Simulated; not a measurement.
# Energy of Al2O3 along a strain of the cell

System: Al2O3 (10 atoms in the cell).
Method: DFT PBE, scalar-relativistic, plane waves, PAW, PAW set soft_1, no spin polarisation.

The 6 runs differ only in the geometry, by a strain of the cell at fixed fractional positions. Against run 3, the strain is εxx = η, εxy = 0.11 η and εyy = η. The structure derives from a Materials Project entry.

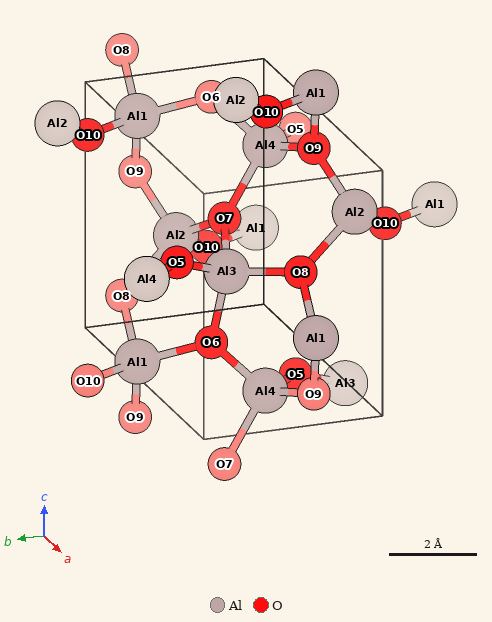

Figure 1. The structure of run 3 (ball-and-stick view of the cell of the calculation, set on other vectors, seen at an oblique angle; neighbours outside the cell are drawn fainter; atoms are numbered from 1 in the order of the input).

### Input of run 3
```yaml
crystal:
  lattice:
    - [5.3699894191, -3.4416497977, 0.0]
    - [4.7425090267, 2.3451138217, 0.0]
    - [0.0, 0.0, 4.9892140785]
  atoms:
    - { symbol: Al, position: [0.9912209832, 0.6720486692, 0.9318866419] }
    - { symbol: Al, position: [0.3279513308, 0.0087790168, 0.9318866419] }
    - { symbol: Al, position: [0.6720486692, 0.9912209832, 0.4318866419] }
    - { symbol: Al, position: [0.0087790168, 0.3279513308, 0.4318866419] }
    - { symbol: O, position: [0.7833406966, 0.2166593034, 0.4862095676] }
    - { symbol: O, position: [0.896951133, 0.6583411884, 0.5888785743] }
    - { symbol: O, position: [0.3416588116, 0.103048867, 0.5888785743] }
    - { symbol: O, position: [0.6583411884, 0.896951133, 0.0888785743] }
    - { symbol: O, position: [0.103048867, 0.3416588116, 0.0888785743] }
    - { symbol: O, position: [0.2166593034, 0.7833406966, 0.9862095676] }
basis:
  ecutwfc: 520.0
kpoints:
  mp_grid: { grid: [6, 6, 6] }
hamiltonian:
  xc: pbe
  pseudopotentials: { kind: paw, paw: { folder: soft_1 } }
scf:
  occupations: { method: gaussian, width: 0.05 }
output:
  forces: true
  stress: true
  eigenvalues: true
```

Command:
```bash
dft run input.yaml --threads 4 --pin off --max-ram 8192MiB --backend cpu --events-out ev --progress --plain --runs-dir out
```

Lattice vectors (Å) and fractional positions of run 3:
```
   5.369989   -3.441650    0.000000
   4.742509    2.345114    0.000000
   0.000000    0.000000    4.989214
Al  0.991221  0.672049  0.931887
Al  0.327951  0.008779  0.931887
Al  0.672049  0.991221  0.431887
Al  0.008779  0.327951  0.431887
O   0.783341  0.216659  0.486210
O   0.896951  0.658341  0.588879
O   0.341659  0.103049  0.588879
O   0.658341  0.896951  0.088879
O   0.103049  0.341659  0.088879
O   0.216659  0.783341  0.986210
```

Run 4 differs from it as follows:
```diff
-    - [5.3699894191, -3.4416497977, 0.0]
-    - [4.7425090267, 2.3451138217, 0.0]
+    - [5.5527454152, -3.5462298631, 0.0]
+    - [4.9252650227, 2.4496938871, 0.0]
```

### Results, with one run withheld

```tsv
run	strain parameter η (%)	free energy per atom, from the lowest run given (meV)	pressure (GPa)	gap on the mesh (eV)
1	−7.3149	104.25	19.09	4.30
2	−3.6575	0.00	4.00	3.84
3	0.0000	1.36	−6.49	3.30
4	3.6575	?	?	?
5	7.3149	216.98	−18.25	2.14
6	10.9724	392.67	−21.10	1.58
```

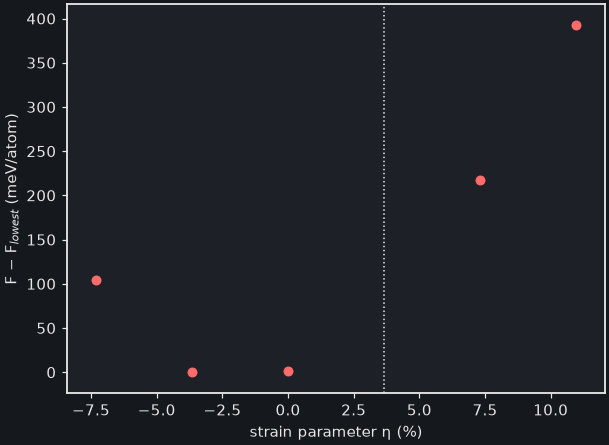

Figure 2. Free energy per atom of the runs given; the dotted line marks run 4.

Estimate the energy of run 4 from the others.

A cubic polynomial in the coordinate, fitted to the 5 runs given, misses them by at most 1.13 meV per atom. With x = η − 1.4630, it reads F = 23.56 + 20.016 x + 2.6757 x² − 0.073751 x³ (meV per atom). At run 4 it gives 79.59 meV per atom, and the run itself gives 80.88. The fit has its minimum at η = −1.8292 %. So low a polynomial doesn't follow these energies more closely. The gap on the mesh goes, without turning, from 4.30 eV in run 1 to 1.58 eV in run 6; run 4 has 2.73 eV. These are gaps of this functional on this mesh, which can miss the band edges; they aren't the measured gap.

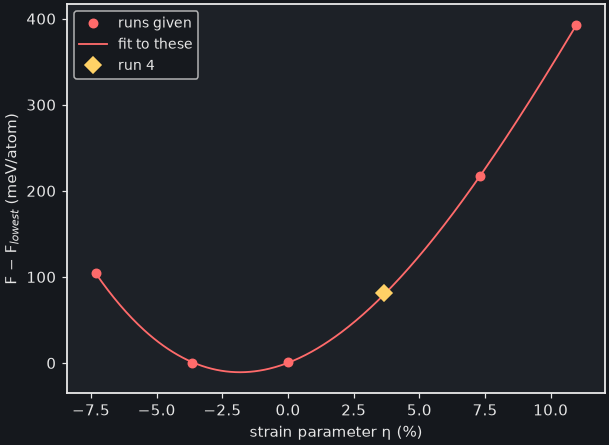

Figure 3. The fit and the withheld run.

### Output, shortened to warnings, some set-up lines, iterations and results (run 4)
```
Basis set: ecut = 520 eV, 4193 PW (Γ), exchange–correlation on 100×90×80 points (8 copies of the dense FFT grid, shifted against one another)
Symmetry: 2 space group operations
k-points: 80 of 216 (time reversal used)
Initial density: superposition of atomic densities (chi_scale 0.1, normalization cell, long waves kept (reshape's long-wave potential 0.01 eV rms))
[...]
SCF iter   1: F=—  HF=-5571.551519 eV  |F-HF|=—  |Δ(HF+E_count)|=         —  Δρ=1.07e-1  dr2=1.98e1  ethr=3.10e-3  ⟨swp⟩=6.1  Hψ=12522  notcnv=0  defer=22
SCF iter   2: F=—  HF=-5566.761069 eV  |F-HF|=—  |Δ(HF+E_count)|=    4.79e0  Δρ=4.82e-2  dr2=1.53e0  ethr=3.10e-3  ⟨swp⟩=3.3  Hψ=6814  notcnv=0  defer=285
SCF iter   3: F=—  HF=-5566.547859 eV  |F-HF|=—  |Δ(HF+E_count)|=   2.13e-1  Δρ=2.02e-2  dr2=4.84e-1  ethr=3.10e-3  ⟨swp⟩=2.9  Hψ=5212  notcnv=0  defer=222
SCF iter   4: F=—  HF=-5566.590129 eV  |F-HF|=—  |Δ(HF+E_count)|=   4.23e-2  Δρ=1.45e-2  dr2=2.46e-1  ethr=1.01e-3  ⟨swp⟩=2.8  Hψ=4672  notcnv=0  defer=142
SCF iter   5: F=—  HF=-5566.549496 eV  |F-HF|=—  |Δ(HF+E_count)|=   4.06e-2  Δρ=2.45e-3  dr2=7.92e-3  ethr=5.12e-4  ⟨swp⟩=2.9  Hψ=5516  notcnv=0  defer=186
SCF iter   6: F=—  HF=-5566.553864 eV  |F-HF|=—  |Δ(HF+E_count)|=   4.37e-3  Δρ=7.75e-4  dr2=7.66e-4  ethr=1.65e-5  ⟨swp⟩=2.0  Hψ=4746  notcnv=0  defer=106
SCF iter   7: F=—  HF=-5566.554113 eV  |F-HF|=—  |Δ(HF+E_count)|=   2.49e-4  Δρ=2.70e-4  dr2=1.05e-4  ethr=1.60e-6  ⟨swp⟩=2.0  Hψ=4134  notcnv=0  defer=106
SCF iter   8: F=—  HF=-5566.554163 eV  |F-HF|=—  |Δ(HF+E_count)|=   5.00e-5  Δρ=5.90e-5  dr2=8.42e-6  ethr=2.18e-7  ⟨swp⟩=2.0  Hψ=3501  notcnv=0  defer=106
SCF iter   9: F=—  HF=-5566.554099 eV  |F-HF|=—  |Δ(HF+E_count)|=   6.40e-5  Δρ=1.11e-5  dr2=3.09e-7  ethr=1.75e-8  ⟨swp⟩=2.0  Hψ=3814  notcnv=0  defer=106
SCF iter  10: F=-5566.554099 eV  HF=-5566.554099 eV  |F-HF|=1.66e-8  |Δ(HF+E_count)|=   5.17e-7  Δρ=2.19e-6  dr2=1.33e-8  ethr=2.08e-10  ⟨swp⟩=11.4  Hψ=12519  notcnv=0
SCF 1 converged in 10 iterations: F = -5566.554099 eV  dr2 = 1.33e-8
SCF converged after 10 iterations
Free energy (F): -5566.554099 eV
Harris-Foulkes:  -5566.554099 eV  (|F-HF|=1.66e-8)
Internal energy: -5566.554099 eV  (E = F + TS)
E sigma→0 (E₀):  -5566.554099 eV
Fermi energy:    3.144678 eV
--- Per-component energies (eV) ---
  E_band       = -220.103605
  E_kinetic    = 1102.301899
  E_local      = -3088.858383  (includes V_loc(G=0)·N_el)
  E_nonlocal   = 349.334912
  E_hartree    = 1176.881373
  E_xc         = -579.059454
  E_vxc        = -662.849722  (∫ρ·V_xc dr)
  E_paw        = -2853.751418  (= ΣΔE_a)
  E_vpaw       = -273.793582  (= ΣTr[D̂ρ^β])
  E_aug_tail   = 0.001256  (compensation charges beyond the density's cutoff)
  E_ewald      = -1673.404283
  E_smearing   = -0.000000  (= −TS)
  E_closure    = 0.000000  (closes the sum)
  Σ components = -5566.554099   (vs F -5566.554099, Δ=0.00e0)
--- Forces (eV/Å), atoms counted from 1 ---
  atom   1  Al     2.42925785     1.21048624     0.06231428
  atom   2  Al    -0.41401147    -1.15443921     0.24310864
  atom   3  Al     0.41401147     1.15443921     0.24310864
  atom   4  Al    -2.42925785    -1.21048624     0.06231428
  atom   5  O      1.52681508    -0.84616817    -0.48339149
  atom   6  O      0.28196679     0.32925083     0.65634588
  atom   7  O      0.31177866     0.09691714    -0.47838046
  atom   8  O     -0.31177866    -0.09691714    -0.47838046
  atom   9  O     -0.28196679    -0.32925083     0.65634588
  atom  10  O     -1.52681508     0.84616817    -0.48339149
  max |Σ_I F_I| component: 6.28e-6 eV/Å
--- Stress (GPa, compression-positive) ---
      -22.537725      12.978121       0.000000
       12.978135     -12.703776       0.000000
        0.000000       0.000000      -5.571731
  P = ⅓ Tr σ = -13.6044 GPa (-136.044 kbar)
```

Cost: 6 timed runs behind this (PBE single point; inputs of 10 atoms) took 8 to 10 s of wall time each (median 9.1 s), on 4 threads of Intel Xeon Gold 6455B (Sapphire Rapids). The hosts were shared with other jobs. The program was a development build.
